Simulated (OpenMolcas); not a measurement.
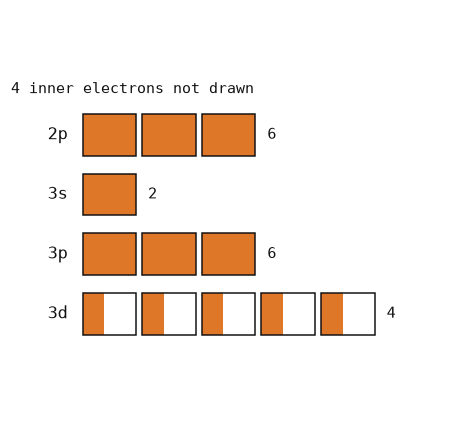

*The outer shells of the leading configuration of the lowest level: a box for each of the 2l + 1 orbitals, shaded by the share of the shell that is filled, with the electron count at the right.*

Multiconfigurational calculation for Fe⁴⁺

- system: Fe⁴⁺, among 4 point charges of −1 e at 1.73 Å, tetrahedron (Td), whose field is part of the energies.
- method: state-averaged SS-CASPT2, IPEA shift 0.25, imaginary shift 0.1 hartree, closed shells 3s 3p correlated, active space 4 electrons in the shell 3d, basis ANO-RCC-VDZP, DKH2 scalar Hamiltonian, spin-orbit coupling by RASSI with atomic mean-field integrals (OpenMolcas)

## The input
```
&GATEWAY
Coord
1

Fe 0.0 0.0 0.0
Basis=ANO-RCC-VDZP
Group=NoSym
NoMove
AngMom=0.0 0.0 0.0
AMFI
XField
4 Angstrom 0
0.998816 0.998816 0.998816 -1.000000
0.998816 -0.998816 -0.998816 -1.000000
-0.998816 0.998816 -0.998816 -1.000000
-0.998816 -0.998816 0.998816 -1.000000
&SEWARD
&RASSCF
FileOrb=start.orb
Symmetry=1
Spin=5
nActEl=4 0 0
Inactive=9
Ras2=5
CIRoot=5 5 1
SDav=5
CIMx=300
Iter=120 100
PrWF=0.3
OrbListing=Nothing
MaxOrb=0
>>> COPY $Project.JobIph JOB001
&RASSCF
FileOrb=start.orb
Symmetry=1
Spin=3
nActEl=4 0 0
Inactive=9
Ras2=5
CIRoot=45 45 1
SDav=45
CIMx=300
Iter=120 100
PrWF=0.3
OrbListing=Nothing
MaxOrb=0
>>> COPY $Project.JobIph JOB002
&RASSCF
FileOrb=start.orb
Symmetry=1
Spin=1
nActEl=4 0 0
Inactive=9
Ras2=5
CIRoot=50 50 1
SDav=50
CIMx=300
Iter=120 100
PrWF=0.3
OrbListing=Nothing
MaxOrb=0
>>> COPY $Project.JobIph JOB003
&RASSI
NrOfJobIphs=3 5 45 50
1 2 3 4 5
1 2 3 4 5 6 7 8 9 10 11 12 13 14 15 16 17 18 19 20 21 22 23 24 25 26 27
28 29 30 31 32 33 34 35 36 37 38 39 40 41 42 43 44 45
1 2 3 4 5 6 7 8 9 10 11 12 13 14 15 16 17 18 19 20 21 22 23 24 25 26 27
28 29 30 31 32 33 34 35 36 37 38 39 40 41 42 43 44 45 46 47 48 49 50
IphNames
JOB001
JOB002
JOB003
EJob
SpinOrbit
DIPRint=1.0
SOCoupling=1000.0
Subsets=2
Property=9
'ANGMOM' 1 'ANGMOM' 2 'ANGMOM' 3 'MLTPL  1' 1 'MLTPL  1' 2 'MLTPL  1' 3
'AMFI' 1 'AMFI' 2 'AMFI' 3
SOProperty=3
'ANGMOM' 1 'ANGMOM' 2 'ANGMOM' 3
>>> COPY JOB001 $Project.JobIph
&CASPT2
Multistate=5 1 2 3 4 5
NoMult
Frozen=5
IPEA=0.25
Imaginary=0.1
MaxIter=60
WThr=0.0 0.3 0.05
PrWF=0.5
NoMix
>>> COPY JOB002 $Project.JobIph
&CASPT2
Multistate=45 1 2 3 4 5 6 7 8 9 10 11 12 13 14 15 16 17 18 19 20 21 22
23 24 25 26 27 28 29 30 31 32 33 34 35 36 37 38 39 40 41 42 43 44 45
NoMult
Frozen=5
IPEA=0.25
Imaginary=0.1
MaxIter=60
WThr=0.0 0.3 0.05
PrWF=0.5
NoMix
>>> COPY JOB003 $Project.JobIph
&CASPT2
Multistate=50 1 2 3 4 5 6 7 8 9 10 11 12 13 14 15 16 17 18 19 20 21 22
23 24 25 26 27 28 29 30 31 32 33 34 35 36 37 38 39 40 41 42 43 44 45 46
47 48 49 50
NoMult
Frozen=5
IPEA=0.25
Imaginary=0.1
MaxIter=60
WThr=0.0 0.3 0.05
PrWF=0.5
NoMix
```

The file start.orb holds starting orbitals from an earlier step. A driver script formed the levels outside the program, from RASSI's spin-orbit matrix and the CASPT2 energies (for multi-state variants, the effective Hamiltonian), averaged over the components of each term or state. The log and the time are those of the CASPT2 step.

Hardware: 1 thread of Arm Neoverse V2, 24 GiB of memory available, shared host.

Launched with:
```bash
OMP_NUM_THREADS=1 MOLCAS_MEM=1689 MOLCAS_PROJECT=a pymolcas a.inp > a.log  # once for each step of the input, in one work folder
```

## Log (extracts)
```
--- CASPT2 ---
Orbital specifications:
      -----------------------

      Symmetry species                           1
                                                 a
      Frozen orbitals                            5
      Inactive orbitals                          4
      Active orbitals                            5
      Secondary orbitals                        20
      Deleted orbitals                           0
      Number of basis functions                 34
Type of calculation                        SS-CASPT2
      Fock operator                              state-specific
      IPEA shift                                 0.25
      Real shift                                 0.00
      Imaginary shift                            0.10
      The input orbitals will be transformed to quasi-canonical
Reference energy:       -1272.3950157120
      E2 (Non-variational):      -0.2297192856
      Shift correction:          -0.0000476485
      E2 (Variational):          -0.2297669342
      Total energy:           -1272.6247826461
      Residual norm:              0.0000002691
      Reference weight:           0.96931
      Contributions to the CASPT2 correlation energy
      Active & Virtual Only:         -0.0249275668
      One Inactive Excited:          -0.1139974351
      Two Inactive Excited:          -0.0907942838
Reference energy:       -1272.3950157120
      E2 (Non-variational):      -0.2302005900
      Shift correction:          -0.0000480551
      E2 (Variational):          -0.2302486451
      Total energy:           -1272.6252643571
      Residual norm:              0.0000002762
      Reference weight:           0.96916
      Contributions to the CASPT2 correlation energy
      Active & Virtual Only:         -0.0249216938
      One Inactive Excited:          -0.1144575815
      Two Inactive Excited:          -0.0908213147
::    CASPT2 Root  1     Total energy:  -1272.62478265
::    CASPT2 Root  2     Total energy:  -1272.62526436
::    CASPT2 Root  3     Total energy:  -1272.62507471
::    CASPT2 Root  4     Total energy:  -1272.62015321
::    CASPT2 Root  5     Total energy:  -1272.62008217
--- CASPT2 ---
Orbital specifications:
      -----------------------

      Symmetry species                           1
                                                 a
      Frozen orbitals                            5
      Inactive orbitals                          4
      Active orbitals                            5
      Secondary orbitals                        20
      Deleted orbitals                           0
      Number of basis functions                 34
Type of calculation                        SS-CASPT2
      Fock operator                              state-specific
      IPEA shift                                 0.25
      Real shift                                 0.00
      Imaginary shift                            0.10
      The input orbitals will be transformed to quasi-canonical
Reference energy:       -1272.2748407477
      E2 (Non-variational):      -0.2310852706
      Shift correction:          -0.0000506659
      E2 (Variational):          -0.2311359365
      Total energy:           -1272.5059766841
      Residual norm:              0.0000001396
      Reference weight:           0.96882
      Contributions to the CASPT2 correlation energy
      Active & Virtual Only:         -0.0234184733
      One Inactive Excited:          -0.1219864248
      Two Inactive Excited:          -0.0856803725
Reference energy:       -1272.2748407477
      E2 (Non-variational):      -0.2311530220
      Shift correction:          -0.0000506385
      E2 (Variational):          -0.2312036606
      Total energy:           -1272.5060444082
      Residual norm:              0.0000001380
      Reference weight:           0.96880
      Contributions to the CASPT2 correlation energy
      Active & Virtual Only:         -0.0234309069
      One Inactive Excited:          -0.1220244429
      Two Inactive Excited:          -0.0856976722
::    CASPT2 Root  1     Total energy:  -1272.50597668
::    CASPT2 Root  2     Total energy:  -1272.50604441
::    CASPT2 Root  3     Total energy:  -1272.50607529
::    CASPT2 Root  4     Total energy:  -1272.50453870
::    CASPT2 Root  5     Total energy:  -1272.50460030
::    CASPT2 Root  6     Total energy:  -1272.50442666
::    CASPT2 Root  7     Total energy:  -1272.50302296
::    CASPT2 Root  8     Total energy:  -1272.50304234
::    CASPT2 Root  9     Total energy:  -1272.50303681
::    CASPT2 Root 10     Total energy:  -1272.50179248
::    CASPT2 Root 11     Total energy:  -1272.50193589
::    CASPT2 Root 12     Total energy:  -1272.50368497
::    CASPT2 Root 13     Total energy:  -1272.50374030
::    CASPT2 Root 14     Total energy:  -1272.50373566
::    CASPT2 Root 15     Total energy:  -1272.49599658
::    CASPT2 Root 16     Total energy:  -1272.49597839
::    CASPT2 Root 17     Total energy:  -1272.49591024
::    CASPT2 Root 18     Total energy:  -1272.49523463
::    CASPT2 Root 19     Total energy:  -1272.49519026
::    CASPT2 Root 20     Total energy:  -1272.49573977
::    CASPT2 Root 21     Total energy:  -1272.49426074
::    CASPT2 Root 22     Total energy:  -1272.48352155
::    CASPT2 Root 23     Total energy:  -1272.48352040
::    CASPT2 Root 24     Total energy:  -1272.48345436
::    CASPT2 Root 25     Total energy:  -1272.48005067
::    CASPT2 Root 26     Total energy:  -1272.48027710
::    CASPT2 Root 27     Total energy:  -1272.47836633
::    CASPT2 Root 28     Total energy:  -1272.47836245
::    CASPT2 Root 29     Total energy:  -1272.47835520
::    CASPT2 Root 30     Total energy:  -1272.47786906
--- CASPT2 ---
Orbital specifications:
      -----------------------

      Symmetry species                           1
                                                 a
      Frozen orbitals                            5
      Inactive orbitals                          4
      Active orbitals                            5
      Secondary orbitals                        20
      Deleted orbitals                           0
      Number of basis functions                 34
Type of calculation                        SS-CASPT2
      Fock operator                              state-specific
      IPEA shift                                 0.25
      Real shift                                 0.00
      Imaginary shift                            0.10
      The input orbitals will be transformed to quasi-canonical
Reference energy:       -1272.2171318788
      E2 (Non-variational):      -0.2295622514
      Shift correction:          -0.0000470053
      E2 (Variational):          -0.2296092567
      Total energy:           -1272.4467411355
      Residual norm:              0.0000000660
      Reference weight:           0.96976
      Contributions to the CASPT2 correlation energy
      Active & Virtual Only:         -0.0220804556
      One Inactive Excited:          -0.1239410668
      Two Inactive Excited:          -0.0835407289
Reference energy:       -1272.2152399924
      E2 (Non-variational):      -0.2306775685
      Shift correction:          -0.0000482986
      E2 (Variational):          -0.2307258671
      Total energy:           -1272.4459658595
      Residual norm:              0.0000000882
      Reference weight:           0.96931
      Contributions to the CASPT2 correlation energy
      Active & Virtual Only:         -0.0218281093
      One Inactive Excited:          -0.1261580655
      Two Inactive Excited:          -0.0826913936
::    CASPT2 Root  1     Total energy:  -1272.44674114
::    CASPT2 Root  2     Total energy:  -1272.44596586
::    CASPT2 Root  3     Total energy:  -1272.44599089
::    CASPT2 Root  4     Total energy:  -1272.44624144
::    CASPT2 Root  5     Total energy:  -1272.44506236
::    CASPT2 Root  6     Total energy:  -1272.44508177
::    CASPT2 Root  7     Total energy:  -1272.44503860
::    CASPT2 Root  8     Total energy:  -1272.44273308
::    CASPT2 Root  9     Total energy:  -1272.44257661
::    CASPT2 Root 10     Total energy:  -1272.44226752
::    CASPT2 Root 11     Total energy:  -1272.44124695
::    CASPT2 Root 12     Total energy:  -1272.44084785
::    CASPT2 Root 13     Total energy:  -1272.44113017
::    CASPT2 Root 14     Total energy:  -1272.45127387
::    CASPT2 Root 15     Total energy:  -1272.45052369
::    CASPT2 Root 16     Total energy:  -1272.45116278
::    CASPT2 Root 17     Total energy:  -1272.45037561
::    CASPT2 Root 18     Total energy:  -1272.44902428
::    CASPT2 Root 19     Total energy:  -1272.44933960
::    CASPT2 Root 20     Total energy:  -1272.44423022
::    CASPT2 Root 21     Total energy:  -1272.44420117
::    CASPT2 Root 22     Total energy:  -1272.44411048
::    CASPT2 Root 23     Total energy:  -1272.43678867
::    CASPT2 Root 24     Total energy:  -1272.40322300
::    CASPT2 Root 25     Total energy:  -1272.40306445
::    CASPT2 Root 26     Total energy:  -1272.40320551
::    CASPT2 Root 27     Total energy:  -1272.39735760
::    CASPT2 Root 28     Total energy:  -1272.39738855
::    CASPT2 Root 29     Total energy:  -1272.37211811
::    CASPT2 Root 30     Total energy:  -1272.36993374
```

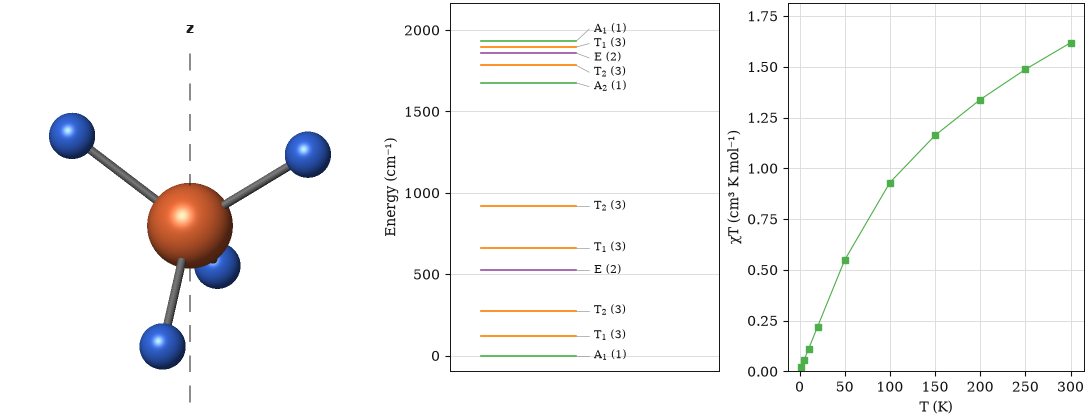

*Fe⁴⁺ (3d⁴) among 4 point charges of −1 e at 1.73 Å, arranged as: tetrahedron (Td), with its levels and susceptibility. Labels give the representation in O, Td, D4 or D3 as the site allows (double group for half-integer spin) where it could be assigned and, in brackets, the degeneracy; spin-free states, where drawn, share the zero of the spin-orbit levels. Powder susceptibility by Van Vleck's formula.*

The ground level is A₁, non-degenerate, 100 % from states of spin multiplicity 5. The next level lies at 123 cm⁻¹ (T₁). χT is 0.0220 cm³ K mol⁻¹ at 2 K and 1.62 at 300 K, an effective moment of 3.60 μB.

## Results in brief

- outcome: converged
- energy of the lowest spin-free term: −1272.62504 hartree
- energy of the lowest spin-orbit level: −1272.62786 hartree
- CASPT2 correlation energy: −0.2300 hartree
- largest spread among components of a term: 172.8 cm⁻¹
- lowest reference weight: 0.957
- wall time: 6.3 s
- peak memory: 0.35 GiB

## Notes

The components of ¹T1, which symmetry makes degenerate, are split by 173 cm⁻¹ in CASPT2, and those of 13 more by over 50 cm⁻¹. This is an artefact; the levels of such states rest on averages and are uncertain by about as much. Limits: point charges lack covalency, field too small at true ligand charges.
